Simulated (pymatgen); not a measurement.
# SrCrF₄ with part of its Cr replaced by Mo

SrCrF₄, orthorhombic, space group Ibam (No. 72), a = 5.711 Å, b = 5.724 Å and c = 11.207 Å (computed by DFT). Kinematic patterns for neutrons of 1 Å, with 40 % of the Cr atoms replaced at random by Mo. Each pattern is scaled to its strongest line.

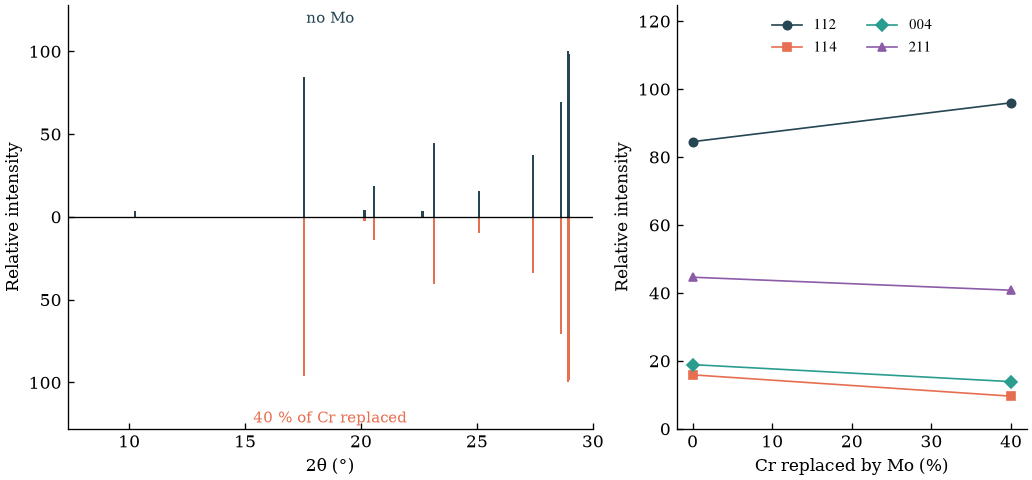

(112) at 17.54° changes most, from 85 % of the strongest line to 96 %. For neutrons Cr has a scattering length of 3.6 fm and Mo one of 6.7 fm, so the site's average goes to 4.9 fm. The cell was kept fixed, so the lines stay where they are; in a real solid solution the lattice constants would change too and shift them. Whether SrCrF₄ takes this structure at room conditions isn't tested here.

Wall times of the underlying runs (pymatgen, neutron powder pattern, SrCrF4): 2 runs, 2.1 s each, on 1 thread of Arm Neoverse N1, shared host.
